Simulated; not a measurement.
# Os: the cost of one run

Program: an electronic-structure code. Level of theory: DFT PBE, scalar-relativistic, plane waves, PAW. These are calculated values, not measurements.

1 further run of the same task is left out (set aside as unsound or not needed).

### 1 The structure to begin with

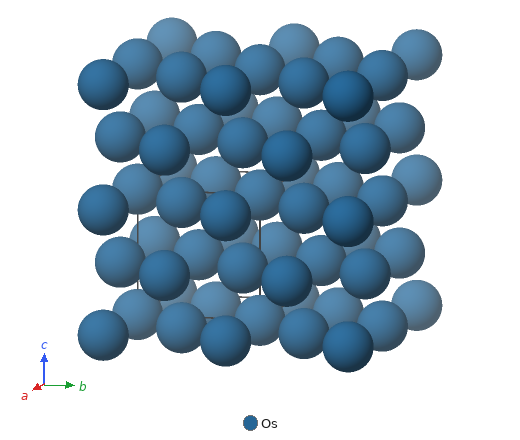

The starting structure, seen slightly off an axis (osmium blue). 2×2×2 cells are drawn. Atoms on the faces are drawn again on the opposite ones. The cell drawn here is the conventional one.

As a file:

```
Os
1.0
     0.00000    1.94500    1.94500
     1.94500    0.00000    1.94500
     1.94500    1.94500    0.00000
Os
1
Direct
  0.00000 0.00000 0.00000
```

The structure comes from the Crystallography Open Database.

### 2 A change within the space group

The change: strain xx, yy, zz, yz, xz, xy = +4.4, +4.4, +4.4, +0.0, +0.0, +0.0 %.

The input, input.yaml:

```yaml
crystal:
  lattice:
    - [0.0, 2.0313191, 2.0313191]
    - [2.0313191, 0.0, 2.0313191]
    - [2.0313191, 2.0313191, 0.0]
  atoms:
    - { symbol: Os, position: [0.0, 0.0, 0.0] }
basis:
  ecutwfc: 420
kpoints:
  mp_grid: { grid: [18, 18, 18] }
hamiltonian:
  xc: pbe
scf:
  occupations: { method: gaussian, width: 0.1 }
output:
  forces: true
  stress: true
  eigenvalues: true
  write_density: true
  write_potential: true
  elf: true
  volumetric_format: npy
```

Launch:

```bash
$ dft run input.yaml --threads 1 --pin off --max-ram 1331MiB --backend cpu --events-out ev --progress --plain --runs-dir out
```

What time and memory should one allow on 1 thread of an x86-64 CPU, shared host?

About 6.3 s, with a peak of 0.33 GiB.
